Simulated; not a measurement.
# Optical response of HfPI (model structure)

What colour and refractive index does HfPI (model structure) have at this level of theory? The cell was made here by substitution or stacking, whether or not such a phase is known. It was built so: All N replaced by P in the R-3m structure of HfIN.

Main program and level: unnamed code; DFT, PBE, plane-wave PAW, default files, scalar-relativistic, independent-particle optical response without local fields.

## (1) Starting point

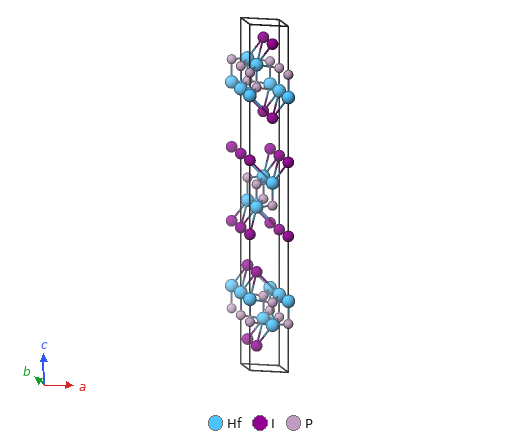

The starting structure, seen slightly off an axis (hafnium blue, iodine purple, phosphorus pink). 1×2×1 cells are drawn. This picture shows the conventional cell, with its axes. Bonds to atoms that aren't drawn are left out. Some periodic images of atoms are drawn too.

## (2) Relaxation

Spectra hang on bond lengths, so the cell is first brought to its minimum.

This step: DFT, PBE, plane-wave PAW, default files, scalar-relativistic, relaxation.

input.yaml

```yaml
crystal:
  lattice:
    - [2.00176426, 1.15571914, 11.6857347]
    - [-2.00176426, 1.15571914, 11.6857347]
    - [0.0, -2.31143827, 11.6857347]
  atoms:
    - { symbol: Hf, position: [0.205598, 0.205598, 0.205598] }
    - { symbol: Hf, position: [0.794402, 0.794402, 0.794402] }
    - { symbol: I, position: [0.60695274, 0.60695274, 0.60695274] }
    - { symbol: I, position: [0.39304726, 0.39304726, 0.39304726] }
    - { symbol: P, position: [0.86005566, 0.86005566, 0.86005566] }
    - { symbol: P, position: [0.13994434, 0.13994434, 0.13994434] }
kpoints:
  mp_grid: { grid: [7, 7, 7] }
scf:
  occupations: { method: fermi_dirac, width: 0.05 }
hamiltonian:
  xc: pbe
  pseudopotentials: { kind: paw }
output:
  forces: true
  stress: true
relax:
  f_tol: 0.02
  max_steps: 50
  cell: {}
```

On the command line:

```sh
$ dft run input.yaml --threads 2 --pin off --max-ram 5120MiB --backend cpu --events-out ev --progress --plain --runs-dir out
```

Numbers of over 12 decimals in the logs are rounded to 6 here.

Log:

```text
basis.fft_grid_basis auto: the FFT boxes are laid along the combinations [[1, 0, -1], [0, 1, -1], [0, 0, 1]] of the cell's own vectors, 4.004, 4.004 and 11.912 Å long. The dense box has 27×27×80 points. Along the cell's own vectors, as sized, it would have 80×80×80, 8.78 times as many. Of the 12 symmetry operations that the crystal satisfies within crystal.symmetry.tolerance (time reversal apart; of a slab, those tha [...]
Engine: dft, x86_64-unknown-linux-gnu
Pseudopotentials: kind: paw
Pseudopotential: Hf, paw, valence charge 26, recommended cutoff 420 eV (normal), Hf.paw
Pseudopotential: I, paw, valence charge 17, recommended cutoff 420 eV (normal), I.paw
Pseudopotential: P, paw, valence charge 5, recommended cutoff 420 eV (normal), P.paw
Functional definition: PBE
  parameter kappa = 0.804
  parameter beta = 0.066725
  exchange = pbe_x(kappa = kappa, mu = beta*pi^2/3)
  correlation = pbe_c(beta = beta)
Crystal: 6 atoms, lattice volume = 162.208 Å³
Basis set: ecut = 420 eV, 3171 PW (Γ), FFT grids on a1−a3, a2−a3, a3, exchange–correlation on 54×54×160 points (8 copies of the dense FFT grid, shifted against one another)
Bands: 58, of which v1, the nominal top of the filled ones, is band 48 counted from 1 (47 counted from 0)
Symmetry: 12 space group operations
Space group: R-3m (ITA 166), of the structure as read, at distance tolerance 5.5e-5 Å
k-points: 44 of 343
Non-local potential: Hf, projectors of the file, l = 0: 3, l = 1: 2, l = 2: 2, l = 3: 3
Non-local potential: I, projectors of the file, l = 0: 2, l = 1: 2, l = 2: 2, l = 3: 2
Non-local potential: P, projectors of the file, l = 0: 2, l = 1: 2, l = 2: 2
PAW form: soft (Blöchl's): semilocal exchange-correlation on the pseudo side does not see the compensation charge
PAW one-centre angular grid: Hf, 590 points (default); XC on 64 Gauss nodes
PAW one-centre angular grid: I, 590 points (default); XC on 64 Gauss nodes
PAW one-centre angular grid: P, 110 points (default); XC on 64 Gauss nodes
Initial density: superposition of atomic densities (neutral atoms: chi_scale 0, normalization atom), corrected by the library's trained network
Initial wavefunctions: pseudopotential atomic-orbital guess
Functional: x = pbe(κ = 0.804, μ = 0.219515), c = pbe(β = 0.066725)
SCF iter   1: F=—  HF=-47981.990393 eV  |F-HF|=—  |Δ(HF+E_count)|=         —  Δρ=3.89e-3  dr2=9.38e-2  ethr=1.77e-3  ⟨swp⟩=6.9  Hψ=9809  notcnv=0  defer=28
preconditioner: auto → LDOS  [metal: Δε(μ)=0.075 eV  Ē_g=11.447 eV  σ=0.050 eV  W_gap=0.32  n_scr=44 (ndim 8)  ℏωp=22.6 eV  f_vac=0.147  D(μ)=0.39/eV (n_scr^D=2)  β→1.0]
SCF iter   2: F=—  HF=-47982.114264 eV  |F-HF|=—  |Δ(HF+E_count)|=   1.24e-1  Δρ=9.26e-3  dr2=1.58e0  ethr=9.77e-5  ⟨swp⟩=3.7  Hψ=5580  notcnv=0  defer=138
SCF iter   3: F=—  HF=-47981.978611 eV  |F-HF|=—  |Δ(HF+E_count)|=   1.36e-1  Δρ=7.78e-4  dr2=4.70e-3  ethr=9.77e-5  ⟨swp⟩=3.6  Hψ=4833  notcnv=0  defer=138
SCF iter   4: F=—  HF=-47981.978105 eV  |F-HF|=—  |Δ(HF+E_count)|=   5.06e-4  Δρ=3.27e-4  dr2=4.16e-4  ethr=4.89e-6  ⟨swp⟩=2.6  Hψ=4518  notcnv=0  defer=135
SCF iter   5: F=—  HF=-47981.978039 eV  |F-HF|=—  |Δ(HF+E_count)|=   6.66e-5  Δρ=1.61e-4  dr2=1.60e-4  ethr=4.33e-7  ⟨swp⟩=2.0  Hψ=4442  notcnv=0  defer=135
SCF iter   6: F=—  HF=-47981.978008 eV  |F-HF|=—  |Δ(HF+E_count)|=   3.10e-5  Δρ=3.70e-5  dr2=6.98e-6  ethr=1.67e-7  ⟨swp⟩=2.0  Hψ=4440  notcnv=0  defer=135
SCF iter   7: F=—  HF=-47981.978018 eV  |F-HF|=—  |Δ(HF+E_count)|=   1.04e-5  Δρ=1.20e-5  dr2=2.00e-7  ethr=7.27e-9  ⟨swp⟩=2.7  Hψ=4060  notcnv=0  defer=135
SCF iter   8: F=-47981.978018 eV  HF=-47981.978018 eV  |F-HF|=1.19e-8  |Δ(HF+E_count)|=   3.98e-8  Δρ=2.63e-6  dr2=2.28e-8  ethr=1.04e-10  ⟨swp⟩=5.0  Hψ=9935  notcnv=0
SCF 1 converged in 8 iterations: F = -47981.978018 eV  dr2 = 2.28e-8
  greatest PAW one-centre occupation: 0.999 electrons in one spin orbital (limit 2), on the I atom at site 3 (counted from 0), in its partial waves of l = 2
relax step   1: F+E_penalty+E_count = -47981.97801817 eV  Δ(F+E_penalty+E_count) = +0.000e0 eV  max|allowed force component| = 5.466e0 eV/Å  Δτ_max = 0.0000 Å  P = +16.383 GPa  Ω = 162.208 Å³  (8 SCF iters, dr2 threshold 1.00e-7 eV, accepted)
Crystal: 6 atoms, lattice volume = 178.142 Å³
Basis set: ecut = 420 eV, 3435 PW (Γ), FFT grids on a1−a3, a2−a3, a3, exchange–correlation on 54×54×160 points (8 copies of the dense FFT grid, shifted against one another)
Initial density: handed on by an earlier stage of this run
Initial wavefunctions: those handed on with the density
SCF iter   1: F=—  HF=-47986.218343 eV  |F-HF|=—  |Δ(HF+E_count)|=         —  Δρ=3.19e-2  dr2=1.01e1  ethr=3.10e-3  ⟨swp⟩=8.2  Hψ=11023  notcnv=0  defer=1
preconditioner: auto → Resta (q_TF=auto, 2.461 Å⁻¹)  ε∞=4.7  [insulator: Δε(μ)=0.754 eV  Ē_g=11.244 eV  σ=0.050 eV  W_gap=1.00  n_scr=44 (ndim 8)  ℏωp=21.6 eV  f_vac=0.186  D(μ)=0.00/eV (n_scr^D=0)  ε∞_Penn≈4.7]
SCF iter   2: F=—  HF=-47984.515272 eV  |F-HF|=—  |Δ(HF+E_count)|=    1.70e0  Δρ=9.77e-3  dr2=4.82e-1  ethr=3.10e-3  ⟨swp⟩=4.0  Hψ=4534  notcnv=0  defer=143
SCF iter   3: F=—  HF=-47984.447835 eV  |F-HF|=—  |Δ(HF+E_count)|=   6.74e-2  Δρ=4.38e-3  dr2=1.98e-2  ethr=5.02e-4  ⟨swp⟩=3.7  Hψ=4676  notcnv=0  defer=146
SCF iter   4: F=—  HF=-47984.447150 eV  |F-HF|=—  |Δ(HF+E_count)|=   6.85e-4  Δρ=1.90e-3  dr2=5.30e-3  ethr=2.07e-5  ⟨swp⟩=2.0  Hψ=4925  notcnv=0  defer=146
SCF iter   5: F=—  HF=-47984.445787 eV  |F-HF|=—  |Δ(HF+E_count)|=   1.36e-3  Δρ=4.19e-4  dr2=1.06e-3  ethr=5.52e-6  ⟨swp⟩=2.0  Hψ=3985  notcnv=0  defer=146
SCF iter   6: F=—  HF=-47984.445892 eV  |F-HF|=—  |Δ(HF+E_count)|=   1.05e-4  Δρ=2.22e-4  dr2=1.96e-4  ethr=1.10e-6  ⟨swp⟩=2.0  Hψ=2951  notcnv=0  defer=146
SCF iter   7: F=—  HF=-47984.445992 eV  |F-HF|=—  |Δ(HF+E_count)|=   1.00e-4  Δρ=7.32e-5  dr2=2.75e-5  ethr=2.04e-7  ⟨swp⟩=2.0  Hψ=3840  notcnv=0  defer=146
SCF iter   8: F=—  HF=-47984.446012 eV  |F-HF|=—  |Δ(HF+E_count)|=   1.95e-5  Δρ=2.29e-5  dr2=1.94e-6  ethr=2.86e-8  ⟨swp⟩=2.4  Hψ=4154  notcnv=0  defer=146
SCF iter   9: F=-47984.446016 eV  HF=-47984.446016 eV  |F-HF|=2.52e-7  |Δ(HF+E_count)|=   3.75e-6  Δρ=7.21e-6  dr2=1.27e-7  ethr=6.25e-10  ⟨swp⟩=5.4  Hψ=10560  notcnv=0
SCF 2 converged in 9 iterations: F = -47984.446016 eV  dr2 = 1.27e-7
relax step   2: F+E_penalty+E_count = -47984.44601583 eV  Δ(F+E_penalty+E_count) = -2.468e0 eV  max|allowed force component| = 1.283e0 eV/Å  Δτ_max = 0.1833 Å  P = +3.970 GPa  Ω = 178.142 Å³  energy of the carried Pulay correction = -3.630e-3 eV  (9 SCF iters, dr2 threshold 6.00e-7 eV, accepted)
Crystal: 6 atoms, lattice volume = 185.238 Å³
[...]
SCF iter   4: F=—  HF=-47984.655841 eV  |F-HF|=—  |Δ(HF+E_count)|=   3.94e-4  Δρ=5.32e-4  dr2=1.00e-3  ethr=6.05e-6  ⟨swp⟩=2.0  Hψ=4412  notcnv=0  defer=138
SCF iter   5: F=—  HF=-47984.655114 eV  |F-HF|=—  |Δ(HF+E_count)|=   7.27e-4  Δρ=2.53e-4  dr2=2.24e-4  ethr=1.04e-6  ⟨swp⟩=2.0  Hψ=4526  notcnv=0  defer=138
SCF iter   6: F=—  HF=-47984.655164 eV  |F-HF|=—  |Δ(HF+E_count)|=   5.05e-5  Δρ=1.07e-4  dr2=5.04e-5  ethr=2.34e-7  ⟨swp⟩=2.0  Hψ=3731  notcnv=0  defer=138
SCF iter   7: F=—  HF=-47984.655188 eV  |F-HF|=—  |Δ(HF+E_count)|=   2.42e-5  Δρ=3.51e-5  dr2=4.86e-6  ethr=5.25e-8  ⟨swp⟩=2.0  Hψ=3587  notcnv=0  defer=138
SCF iter   8: F=-47984.655194 eV  HF=-47984.655193 eV  |F-HF|=3.46e-7  |Δ(HF+E_count)|=   5.20e-6  Δρ=1.21e-5  dr2=4.95e-7  ethr=6.25e-10  ⟨swp⟩=5.4  Hψ=11142  notcnv=0
SCF 3 converged in 8 iterations: F = -47984.655194 eV  dr2 = 4.95e-7
relax step   3: F+E_penalty+E_count = -47984.65519377 eV  Δ(F+E_penalty+E_count) = -2.092e-1 eV  max|allowed force component| = 2.021e-1 eV/Å  Δτ_max = 0.0798 Å  P = +1.062 GPa  Ω = 185.238 Å³  energy of the carried Pulay correction = -5.140e-3 eV  (8 SCF iters, dr2 threshold 6.00e-7 eV, accepted)
[...]
relax step   4: F+E_penalty+E_count = -47984.67565769 eV  Δ(F+E_penalty+E_count) = -2.046e-2 eV  max|allowed force component| = 3.133e-2 eV/Å  Δτ_max = 0.0587 Å  P = -0.267 GPa  Ω = 186.141 Å³  energy of the carried Pulay correction = -5.327e-3 eV  (8 SCF iters, dr2 threshold 6.00e-7 eV, accepted)
[...]
relax step   5: F+E_penalty+E_count = -47984.67847234 eV  Δ(F+E_penalty+E_count) = -2.815e-3 eV  max|allowed force component| = 9.105e-3 eV/Å  Δτ_max = 0.0163 Å  P = -0.208 GPa  Ω = 184.875 Å³  energy of the carried Pulay correction = -5.064e-3 eV  (7 SCF iters, dr2 threshold 4.78e-7 eV, accepted)
[...]
relax step   6: F+E_penalty+E_count = -47984.68118525 eV  Δ(F+E_penalty+E_count) = -2.713e-3 eV  max|allowed force component| = 2.089e-2 eV/Å  Δτ_max = 0.0336 Å  P = -0.019 GPa  Ω = 182.114 Å³  energy of the carried Pulay correction = -4.483e-3 eV  (8 SCF iters, dr2 threshold 2.45e-7 eV, accepted)
[...]
relax step   7: F+E_penalty+E_count = -47984.68120462 eV  Δ(F+E_penalty+E_count) = -1.937e-5 eV  max|allowed force component| = 9.082e-3 eV/Å  Δτ_max = 0.0100 Å  P = +0.008 GPa  Ω = 182.508 Å³  energy of the carried Pulay correction = -4.566e-3 eV  (8 SCF iters, dr2 threshold 2.73e-8 eV, accepted)
Basis set: ecut = 420 eV, 3543 PW (Γ), FFT grids on a1−a3, a2−a3, a3, exchange–correlation on 60×60×180 points (8 copies of the dense FFT grid, shifted against one another)
Initial wavefunctions: pseudopotential atomic-orbital guess (no wavefunctions were taken with the density)
iter 1 solved again at ethr=5.94e-7 eV; its pass at ethr=3.10e-3 eV (dr2=5.70e-4 eV) is discarded
SCF iter   1: F=—  HF=-47984.654923 eV  |F-HF|=—  |Δ(HF+E_count)|=         —  Δρ=9.71e-4  dr2=8.69e-5  ethr=5.94e-7  ⟨swp⟩=3.9  Hψ=16948  notcnv=0
preconditioner: auto → Resta (q_TF=auto, 2.451 Å⁻¹)  ε∞=4.5  [insulator: Δε(μ)=1.064 eV  Ē_g=11.307 eV  σ=0.050 eV  W_gap=1.00  n_scr=44 (ndim 8)  ℏωp=21.3 eV  f_vac=0.177  D(μ)=0.00/eV (n_scr^D=0)  ε∞_Penn≈4.5]
SCF iter   2: F=—  HF=-47984.673023 eV  |F-HF|=—  |Δ(HF+E_count)|=   1.81e-2  Δρ=4.91e-4  dr2=1.95e-5  ethr=9.05e-8  ⟨swp⟩=3.1  Hψ=4797  notcnv=0
SCF iter   3: F=—  HF=-47984.682730 eV  |F-HF|=—  |Δ(HF+E_count)|=   9.71e-3  Δρ=2.19e-4  dr2=3.83e-6  ethr=2.03e-8  ⟨swp⟩=3.0  Hψ=4483  notcnv=0
SCF iter   4: F=—  HF=-47984.685358 eV  |F-HF|=—  |Δ(HF+E_count)|=   2.63e-3  Δρ=5.82e-5  dr2=8.11e-7  ethr=3.99e-9  ⟨swp⟩=3.0  Hψ=4363  notcnv=0
SCF iter   5: F=—  HF=-47984.685586 eV  |F-HF|=—  |Δ(HF+E_count)|=   2.28e-4  Δρ=1.10e-5  dr2=3.38e-7  ethr=8.45e-10  ⟨swp⟩=2.9  Hψ=4392  notcnv=0
SCF iter   6: F=—  HF=-47984.685591 eV  |F-HF|=—  |Δ(HF+E_count)|=   5.48e-6  Δρ=3.81e-6  dr2=1.31e-7  ethr=3.52e-10  ⟨swp⟩=2.0  Hψ=3816  notcnv=0
SCF iter   7: F=—  HF=-47984.685591 eV  |F-HF|=—  |Δ(HF+E_count)|=   2.51e-7  Δρ=1.71e-6  dr2=3.76e-8  ethr=1.36e-10  ⟨swp⟩=2.2  Hψ=3583  notcnv=0
SCF iter   8: F=—  HF=-47984.685591 eV  |F-HF|=—  |Δ(HF+E_count)|=   1.89e-8  Δρ=8.41e-7  dr2=1.00e-8  ethr=3.92e-11  ⟨swp⟩=2.0  Hψ=3258  notcnv=0
SCF iter   9: F=—  HF=-47984.685592 eV  |F-HF|=—  |Δ(HF+E_count)|=   1.27e-9  Δρ=3.34e-7  dr2=1.57e-9  ethr=1.05e-11  ⟨swp⟩=2.0  Hψ=3517  notcnv=0
SCF iter  10: F=-47984.685592 eV  HF=-47984.685592 eV  |F-HF|=2.04e-10  |Δ(HF+E_count)|=  8.37e-10  Δρ=1.20e-7  dr2=4.27e-11  ethr=1.00e-12  ⟨swp⟩=4.0  Hψ=11229  notcnv=0
SCF 8 converged in 10 iterations: F = -47984.685592 eV  dr2 = 4.27e-11
relax step   8: F+E_penalty+E_count = -47984.68559150 eV  Δ(F+E_penalty+E_count) = -4.387e-3 eV  max|allowed force component| = 7.022e-3 eV/Å  Δτ_max = 0.0000 Å  P = +0.015 GPa  Ω = 182.508 Å³  stress off target by 1.87e-2 GPa  SCF on the basis re-selected at this cell (its energy is not comparable with the rows above)  (10 SCF iters)
basis re-selected at this cell: Δ(F+E_penalty+E_count) = -4.387e-3 eV, ΔP = +0.008 GPa vs the last step (what re-selecting the basis moved, of the pressure what is left beyond the Pulay correction that the steps carried, after the strain that the cell walked since its last selection, with what the two solves' SCF thresholds leave and, on support functions, any second-order correction that the steps lacked; it is no measure of the basis error at this ecutwfc). The dense FFT grid was sized anew with the basis: this SCF ran on 30×30×90 points, the steps before it on 27×27×80, so part of this shift can come from that change (see relax.cell in the input reference). [rest of the remark cut]
SCF converged after 10 iterations
Free energy (F): -47984.685592 eV
Harris-Foulkes:  -47984.685592 eV  (|F-HF|=2.04e-10)
Internal energy: -47984.685587 eV  (E = F + TS)
E sigma→0 (E₀):  -47984.685589 eV
Entropy (-TS):   -0.000004 eV (-0.001 meV/atom)
Fermi energy:    9.029543 eV
--- Per-component energies (eV) ---
  E_band       = -1198.182039
  E_kinetic    = 1361.365665
  E_local      = -22666.986608  (includes V_loc(G=0)·N_el)
  E_nonlocal   = -2601.729857
  E_hartree    = 10807.582039
  E_xc         = -977.844633
  E_vxc        = -909.337082  (∫ρ·V_xc dr)
  E_paw        = -24624.140696  (= ΣΔE_a)
  E_vpaw       = 2003.342487  (= ΣTr[D̂ρ^β])
  E_aug_tail   = 0.000026  (compensation charges beyond the density's cutoff)
  E_ewald      = -9282.931523
  E_smearing   = -0.000004  (= −TS)
  E_closure    = -0.000000  (closes the sum)
  Σ components = -47984.685592   (vs F -47984.685592, Δ=0.00e0)
--- Forces (eV/Å), atoms counted from 1 ---
  atom   1  Hf     0.00000000     0.00000000     0.00702164
  atom   2  Hf    -0.00000000    -0.00000000    -0.00702164
  atom   3  I      0.00000000    -0.00000000    -0.00480353
  atom   4  I      0.00000000     0.00000000     0.00480353
  atom   5  P     -0.00000000     0.00000000     0.00470655
  atom   6  P      0.00000000    -0.00000000    -0.00470655
  max |Σ_I F_I| component: 0.00e0 eV/Å
--- Stress (GPa, compression-positive) ---
        0.018690       0.000000       0.000000
        0.000000       0.018690      -0.000000
        0.000000      -0.000000       0.008625
  P = ⅓ Tr σ = 0.0153 GPa (0.153 kbar)
--- Relaxed structure (7 steps of the walk, 7 accepted, 1 SCFs on fresh bases) ---
  F+E_penalty+E_count = -47984.68559150 eV   max|allowed force component| = 7.022e-3 eV/Å   (the final SCF, on the basis selected at the relaxed cell)
  cell:  # Å, volume = 182.5082 Å³
    - [2.100145, 1.212520, 11.945186]
    - [-2.100145, 1.212520, 11.945186]
    - [0, -2.425039, 11.945186]
  atoms:
    - { symbol: Hf, position: [0.214967, 0.214967, 0.214967] }
    - { symbol: Hf, position: [0.785033, 0.785033, 0.785033] }
    - { symbol: I, position: [0.604970, 0.604970, 0.604970] }
    - { symbol: I, position: [0.395030, 0.395030, 0.395030] }
    - { symbol: P, position: [0.859135, 0.859135, 0.859135] }
    - { symbol: P, position: [0.140865, 0.140865, 0.140865] }
```

Wall time 25 s (2 threads of AMD EPYC 9R45, shared host); peak memory 0.78 GiB; 50 s of CPU time.

Relaxation path:

| step | energy less that of the first step (eV) | largest force component (eV/Å) | pressure (GPa) | volume (Å³) |
| --- | --- | --- | --- | --- |
| 1 | 0.0000 | 5.4657 | 16.38 | 162.21 |
| 2 | -2.4680 | 1.2828 | 3.97 | 178.14 |
| 3 | -2.6772 | 0.2021 | 1.06 | 185.24 |
| 4 | -2.6976 | 0.0313 | -0.27 | 186.14 |
| 5 | -2.7005 | 0.0091 | -0.21 | 184.88 |
| 6 | -2.7032 | 0.0209 | -0.02 | 182.11 |
| 7 | -2.7032 | 0.0091 | 0.01 | 182.51 |
| 8* | -2.7076 | 0.0070 | 0.02 | 182.51 |

Relaxation steps marked * repeat the geometry before them on a plane-wave basis chosen anew for their cell, so energy and pressure can jump there.

The run keeps the 12 symmetry operations that it works with, so distortions that break them were not tested.

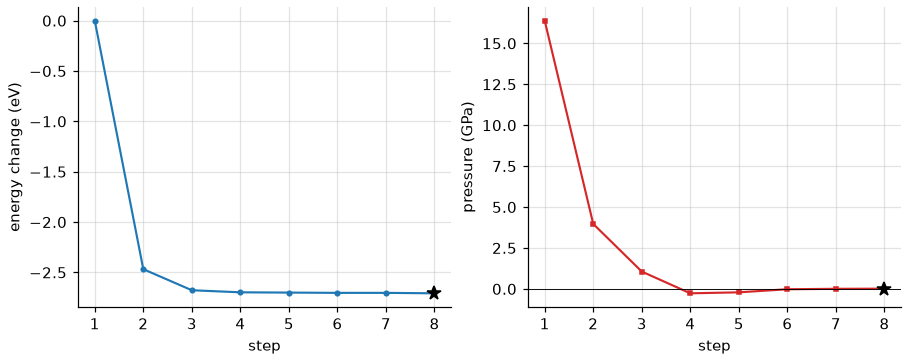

Energy and pressure along the relaxation. Stars mark steps on a basis chosen anew.

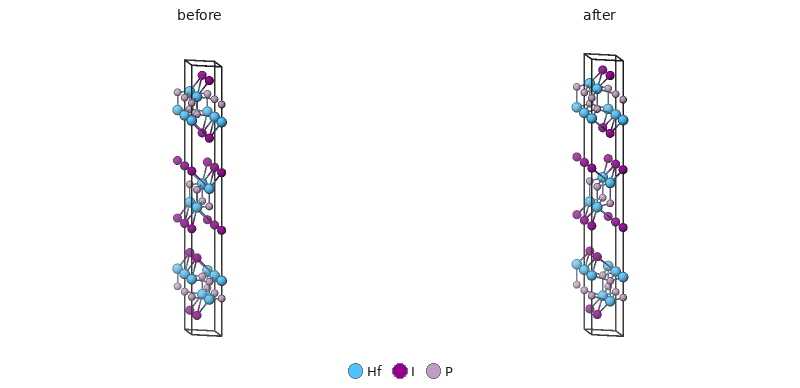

Before and after, at one scale. Bonds to atoms that aren't drawn are left out.

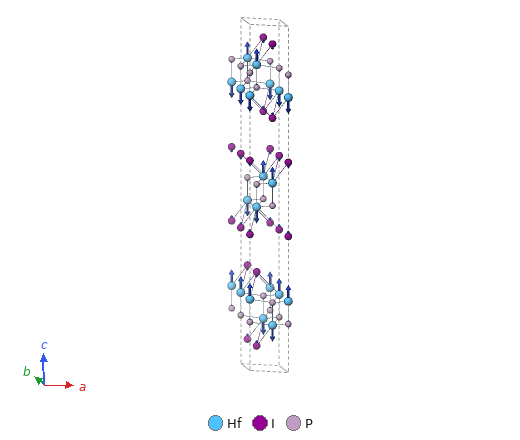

Displacements in the relaxation, exaggerated, measured against the changing cell; the longest in the cell stands for 0.34 Å. Bonds to atoms that aren't drawn are left out. 1×2×1 conventional cells are drawn. Some periodic images of atoms are drawn too.

| conventional cell, symmetrised | before | after | change |
| --- | --- | --- | --- |
| a (Å) | 4.004 | 4.200 | +4.9 % |
| b (Å) | 4.004 | 4.200 | +4.9 % |
| c (Å) | 35.057 | 35.836 | +2.2 % |
| volume (Å³/atom) | 27.03 | 30.42 | +12.5 % |

The atoms that moved most (Å, as changes of fractional coordinates times the final cell):

| atom | dx | dy | dz | length |
| --- | --- | --- | --- | --- |
| Hf1 | 0.000 | 0.000 | 0.336 | 0.336 |
| Hf2 | 0.000 | 0.000 | -0.336 | 0.336 |
| I4 | 0.000 | 0.000 | 0.071 | 0.071 |
| I3 | 0.000 | 0.000 | -0.071 | 0.071 |
| P5 | 0.000 | 0.000 | -0.033 | 0.033 |
| P6 | 0.000 | 0.000 | 0.033 | 0.033 |

The relaxed structure:

```cif
data_structure
_symmetry_space_group_name_H-M 'P 1'
_symmetry_Int_Tables_number 1
_cell_length_a 12.1889
_cell_length_b 12.1889
_cell_length_c 12.1889
_cell_angle_alpha 19.843
_cell_angle_beta 19.843
_cell_angle_gamma 19.843
_cell_volume 182.51
loop_
_atom_site_label
_atom_site_type_symbol
_atom_site_fract_x
_atom_site_fract_y
_atom_site_fract_z
_atom_site_occupancy
Hf1 Hf 0.21497 0.21497 0.21497 1
Hf2 Hf 0.78503 0.78503 0.78503 1
I3 I 0.60497 0.60497 0.60497 1
I4 I 0.39503 0.39503 0.39503 1
P5 P 0.85914 0.85914 0.85914 1
P6 P 0.14086 0.14086 0.14086 1
```

The relaxation ends with a largest force component of 0.0070 eV/Å and a pressure of 0.02 GPa.

(Part 1 of 3 ends here.)

[Logs are printed without paths, hosts, clocks, repeated set-up lines and the standing remarks that a program may print on its own settings, such as how far it seeks lower states.]

[Hosts, paths, dates, database ids (printed as entryN), source tags and the programs' standing remarks are cut or masked in the printed files.]
